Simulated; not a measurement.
# Pb_Si in SiO2 (P3_121), charge 0, part 2 of 2

How does the lattice of SiO2 (P3_121) respond to Pb_Si at charge 0, and which states lie at the filling edge? The model is a cell of 72 host atoms with 1 Si taken out and 1 Pb put in.

Plane-wave PAW DFT, r2SCAN; relaxation and single points of a defect supercell.

So far: The structure; Relaxation, r2SCAN.

### Step 2. Relaxation, r2SCAN (continued)

Level of this step: plane-wave PAW DFT, r2SCAN; relaxation of all atoms of a defect supercell; PAW set soft_1.

Relaxation path:

| step | energy less that of the first step (eV) | largest force component (eV/Å) |
| --- | --- | --- |
| 1 | 0.0000 | 25.9722 |
| 2 | -13.6430 | 6.1027 |
| 3 | -17.0695 | 3.4751 |
| 4 | -18.2765 | 0.7917 |
| 5 | -18.4333 | 0.1382 |
| 6 | -18.4510 | 0.0770 |
| 7 | -18.4567 | 0.0275 |
| 8 | -18.4571 | 0.0047 |

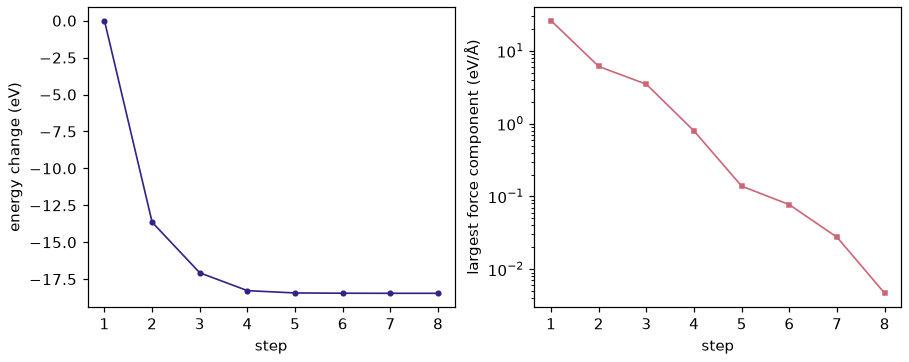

Energy and largest force along the relaxation.

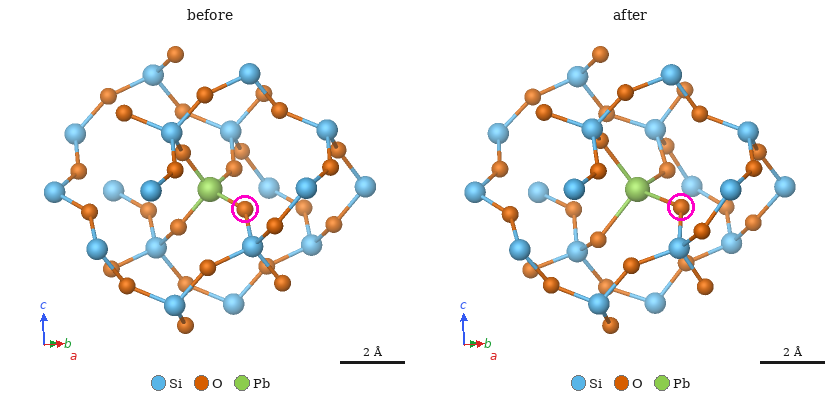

Before and after: the atoms that start within 5 Å of the centre. O9, which moves most, is ringed if it is among them.

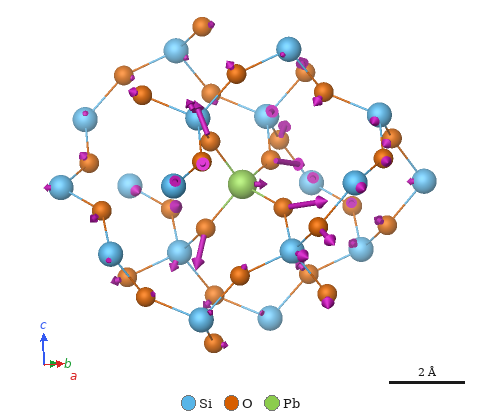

Displacements in the relaxation from the typed sites near the centre, exaggerated; the longest in the cell stands for 0.55 Å.

The atoms that moved most (Å, from the sites as typed, ahead of the random displacement):

| atom | dx | dy | dz | length |
| --- | --- | --- | --- | --- |
| O9 | 0.525 | 0.143 | 0.059 | 0.547 |
| O14 | -0.138 | 0.526 | -0.058 | 0.547 |
| O4 | 0.084 | -0.191 | -0.394 | 0.446 |
| O16 | -0.209 | -0.023 | 0.392 | 0.445 |
| O40 | 0.289 | -0.042 | -0.167 | 0.336 |
| O34 | -0.181 | 0.228 | 0.168 | 0.336 |
| Si30 | -0.144 | 0.194 | 0.059 | 0.249 |
| Si38 | 0.240 | -0.028 | -0.058 | 0.249 |

The largest force component ends at 0.0047 eV/Å, within the tolerance of 0.02 eV/Å. The energy fell by 18.46 eV, counted from the randomly displaced start.

Neighbours of Pb10 at the end:

| atom | distance (Å) |
| --- | --- |
| O14 | 2.010 |
| O9 | 2.010 |
| O4 | 2.026 |
| O16 | 2.026 |
| Si2 | 3.212 |
| Si12 | 3.213 |
| Si38 | 3.246 |
| Si30 | 3.247 |

### Step 3. Levels and charges at this geometry

The relaxed structure is kept and the sampling changed to a 2×2×2 shifted mesh. This run also reports how far each state near the gap is spread.

The sampling is now a 2×2×2 shifted mesh.

The input, q0.point/input.yaml:

```yaml
crystal:
  checkpoint: "../q0.relax.run"
  host: checkpoint
basis:
  ecutwfc: 500
  xc_grid: 2
hamiltonian:
  xc: r2scan
  pseudopotentials: { kind: paw, paw: { folder: soft_1 } }
kpoints:
  mp_grid: { grid: [2, 2, 2], shift: [0.5, 0.5, 0.5] }
scf:
  occupations: { method: fermi_dirac, width: 0.01 }
  max_iter: 60
output:
  forces: true
  eigenvalues: true
  charged_corrections:
    epsilon: [2.49, 2.49, 2.52]
    static_epsilon: [4.64, 4.64, 4.86]
    defect_position: [0.265514, 0.265514, 0.5]
  eigenstates: { localisation: true }
  populations: true
  band_densities: [{ bands: [v1, v1] }, { bands: [c1, c1] }]
  write_density: true
  write_potential: true
  volumetric_format: npy
  elf: true
checkpoint:
  read: "../q0.relax.run"
  write: "../q0.point.run"
  compress: false
  write_wavefunctions: false
  write_every: 100000
```

Started as:

```console
$ dft run input.yaml --threads 4 --pin off --max-ram 15073MiB --backend cpu --events-out ev --progress --plain --runs-dir out
```

Numbers of over 12 decimals in the logs are rounded to 6 here.

The log of the run:

```text
[...]
crystal.checkpoint: the structure is that of <dir>, a `relax` run, at its step 8: its result, under r2scan at a charge of 0 e; 72 atoms read, 0 with a starting moment; crystal.structure_sha256 for this input is
[...]
Crystal: 72 atoms, lattice volume = 908.797 Å³
Basis set: ecut = 500 eV, 23025 PW (Γ), exchange–correlation on 144×144×160 points (8 copies of the dense FFT grid, shifted against one another)
Bands: 269, of which v1, the nominal top of the filled ones, is band 197 counted from 1 (196 counted from 0)
Symmetry: 1 space group operations
[...]
k-points: 4 of 8 (time reversal used)
[...]
Stability of the state it starts from, as read at its close in the unpolarized treatment: not read negative (Ritz values of 1 − χ₀K, real part plus size of imaginary part, from 0.95 to 1.7, by its mixing steps under no symmetry)
[...]
SCF iter   5: F=-53998.231335 eV  HF=-53998.231335 eV  |F-HF|=2.08e-9  |Δ(HF+E_count)|=   1.63e-9  Δρ=1.47e-6  dr2=1.88e-8  dr2_τ=1.48e-9  ethr=2.54e-11  ⟨swp⟩=13.5  Hψ=8290  notcnv=0
SCF 1 converged in 5 iterations: F = -53998.231335 eV  dr2 = 1.88e-8
[...]
SCF converged after 5 iterations
Free energy (F): -53998.231335 eV
[...]
Internal energy: -53998.231335 eV  (E = F + TS)
E sigma→0 (E₀):  -53998.231335 eV
Fermi energy:    4.110035 eV
[...]
--- Forces (eV/Å), atoms counted from 1 ---
  atom   1  Si    -0.00163582    -0.00115590     0.00008629
  atom   2  Si    -0.00784149    -0.00492207    -0.00176490
  [... 1 atom left out ...]
  atom   4  O      0.00948766    -0.00086403     0.00616602
  [... 4 atoms left out ...]
  atom   9  O     -0.00011290    -0.00021699    -0.00122696
  atom  10  Pb    -0.00543789    -0.00831595     0.00163091
  [... 1 atom left out ...]
  atom  12  Si    -0.00179106    -0.00942498     0.00422761
  [... 1 atom left out ...]
  atom  14  O     -0.00098530    -0.00093271     0.00083718
  [... 1 atom left out ...]
  atom  16  O     -0.00501318     0.00888453    -0.00697285
  [... 13 atoms left out ...]
  atom  30  Si     0.00021174    -0.00519733    -0.00171539
  [... 7 atoms left out ...]
  atom  38  Si    -0.00256069    -0.00361778    -0.00119769
  [... 6 atoms left out ...]
  atom  45  O     -0.00037544     0.00037980     0.00008051
  [... 27 atoms left out ...]
  max |Σ_I F_I| component: 2.15e-4 eV/Å
--- Band table (eV) ---
[...]
[... further k-points left out ...]
--- Löwdin populations: 72 sites ---
  site symbol       q [e]
     0     Si      2.1980
     1     Si      2.2294
  [... 1 atom left out ...]
     3      O      6.7680
  [... 4 atoms left out ...]
     8      O      6.7691
     9     Pb     12.2119
  [... 1 atom left out ...]
    11     Si      2.2294
  [... 1 atom left out ...]
    13      O      6.7692
  [... 1 atom left out ...]
    15      O      6.7681
  [... 13 atoms left out ...]
    29     Si      2.2276
  [... 7 atoms left out ...]
    37     Si      2.2276
  [... 6 atoms left out ...]
    44      O      6.7935
  [... 27 atoms left out ...]
  spilling = 0.013239 (of n_electrons = 394.000000)
--- Band densities, each state counted as filled ---
  window                                       electrons  max residual (eV)  cut levels
  bands: [v1, v1]                               2.000000             1.4e-9           0
  bands: [c1, c1]                               2.000000             4.8e-4           0
```

Elapsed: 2.3 min, on 4 threads of Arm Neoverse V1, shared host; peak memory 5.6 GiB.

The column dr2 measures how far the density is from self-consistency, as an energy; F and HF (Harris–Foulkes) agree once it is small.

Under r2SCAN at a 2×2×2 shifted mesh the largest force component on this structure is 0.01 eV/Å.

From eigenstates.tsv, first k-point; energies on the run's zero. The participation number counts the atoms that a state is spread over, of 72; bands count from 0.

| spin | band | energy (eV) | occupation | participation | largest share on | share |
| --- | --- | --- | --- | --- | --- | --- |
| both | 191 | 2.174 | 2.00 | 39.3 | O16 | 0.05 |
| both | 192 | 2.190 | 2.00 | 32.9 | O68 | 0.06 |
| both | 193 | 2.232 | 2.00 | 38.2 | O4 | 0.06 |
| both | 194 | 2.251 | 2.00 | 34.2 | O14 | 0.07 |
| both | 195 | 2.286 | 2.00 | 32.4 | O16 | 0.07 |
| both | 196 | 2.294 | 2.00 | 34.1 | O9 | 0.06 |
| both | 197 | 5.926 | 0.00 | 5.4 | Pb10 | 0.34 |
| both | 198 | 9.814 | 0.00 | 65.9 | O59 | 0.02 |
| both | 199 | 10.291 | 0.00 | 41.1 | Pb10 | 0.08 |
| both | 200 | 10.418 | 0.00 | 45.0 | Pb10 | 0.06 |
| both | 201 | 10.759 | 0.00 | 53.2 | O67 | 0.04 |

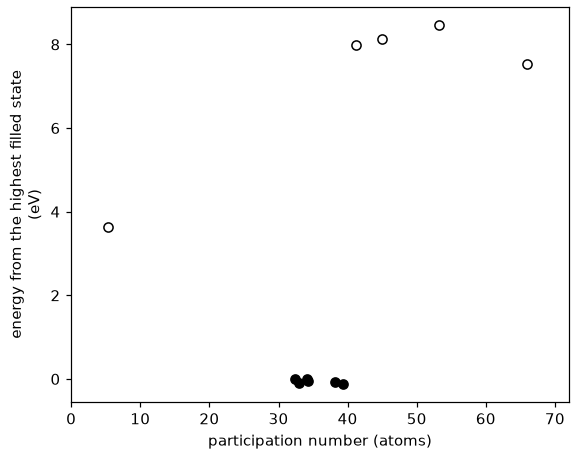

States next to the filling edge at the first k-point: energy against spread. Filled marks are occupied, open marks empty.

Under r2SCAN at the first k-point of a 2×2×2 shifted mesh, the highest filled state is spread over 34 of 72 atoms, and the lowest empty one, 3.63 eV above it, is spread over 5 of 72 atoms.

Löwdin populations of the atoms near the centre, and their excess over far atoms of the same element, which can also hold differences between inequivalent host sites (the log counts sites from 0):

| atom | distance from the centre (Å) | electrons | excess |
| --- | --- | --- | --- |
| Pb10 | 0.15 | 12.212 | - |
| O16 | 1.94 | 6.768 | -0.022 |
| O4 | 1.94 | 6.768 | -0.022 |
| O9 | 2.10 | 6.769 | -0.021 |
| O14 | 2.10 | 6.769 | -0.021 |
| Si12 | 3.13 | 2.229 | 0.030 |
| Si2 | 3.14 | 2.229 | 0.030 |
| Si38 | 3.29 | 2.228 | 0.028 |

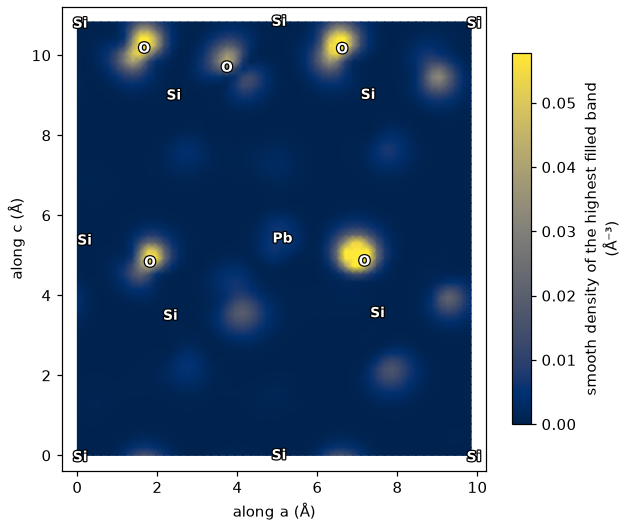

Smooth density of the highest filled band in the ac plane at fractional y = 0.266, through the centre, with atoms of Si and O and Pb within 0.45 Å of it.

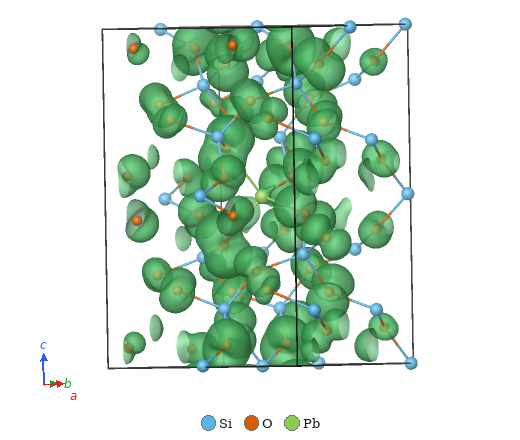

Surface of smooth density of the highest filled band = 0.0067 Å⁻³, which holds about 70 % of the integral of its size. Bonds to atoms that aren't drawn are left out.

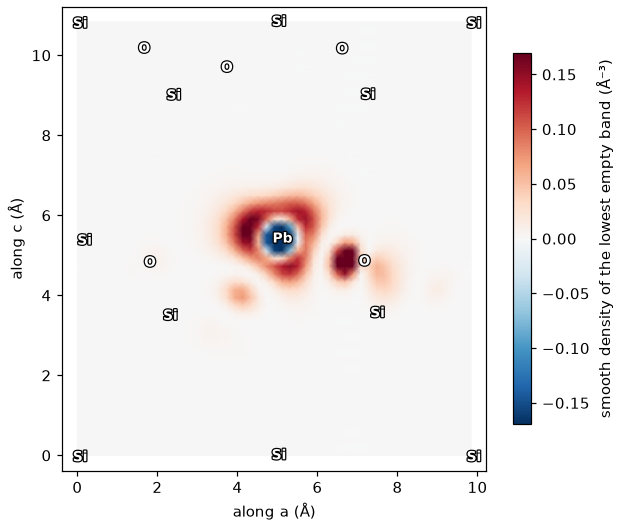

Smooth density of the lowest empty band in the ac plane at fractional y = 0.266, through the centre, with atoms of Si and O and Pb within 0.45 Å of it.

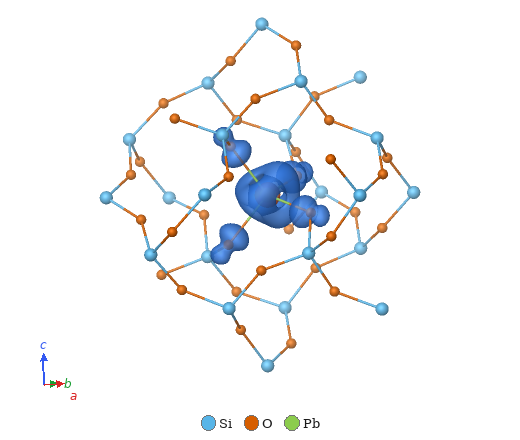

Surfaces of smooth density of the lowest empty band = ±0.098 Å⁻³, which hold about 50 % of the integral of its size. The two colours are the two signs. Atoms within 5.5 Å of the centre are drawn.

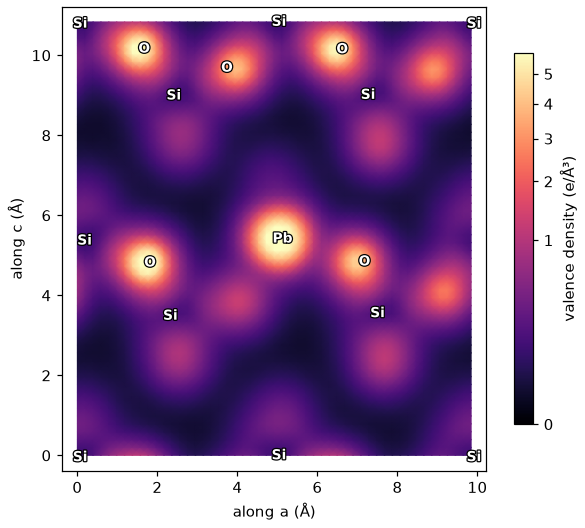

Valence density in the ac plane at fractional y = 0.266, through the centre, with atoms of Si and O and Pb within 0.45 Å of it. It is the smooth field of the valence electrons, not physical close to the nuclei. The colour scale is stretched toward low values.

### Step 4. Outcome

| Property | Result |
| --- | --- |
| charge | 0 |
| total moment | none, the run has no spin polarisation |
| energy gained in the first finished relaxation of this state as set up | 18.46 eV, from the randomly displaced start |
| largest displacement from the ideal sites | 0.55 Å |
| neighbours of Pb10 | O 2.01, O 2.01, O 2.03, O 2.03, Si 3.21, Si 3.21, Si 3.25, Si 3.25 Å |
| move of Pb10 off its site | 0.15 Å |
| highest filled state at the first k-point | spread over 34 of 72 atoms |
| lowest empty state at the first k-point | 3.63 eV above it, spread over 5 of 72 atoms |

At charge 0 the cell relaxes by 18.46 eV from its start (a figure that depends in part on that start) in its first finished relaxation; after the last one (r2SCAN) atoms stand up to 0.55 Å from the ideal sites; at the first k-point the highest filled state is spread over 34 of 72 atoms and the lowest empty one lies 3.63 eV above it. The energy fell by 18.457 eV from the randomly displaced start; against the sites as typed, O9 ends farthest off, by 0.55 Å. What this leaves open: r2SCAN makes the gap too small and tends to spread out bound carriers; spin–orbit coupling, which can matter with heavy atoms, is left out.

[Logs are printed without paths, hosts, clocks, repeated set-up lines and the standing remarks that a program may print on its own settings, such as how far it seeks lower states.]

[Hosts, paths, dates, database ids (printed as entryN), source tags and the programs' standing remarks are cut or masked in the printed files.]

[A defect's name tells the site on which it was built; relaxed atoms can leave that site.]

[For some hosts the program warned that the k-mesh of the response run may be too coarse for force constants and the static dielectric constant; such warnings are not shown here.]
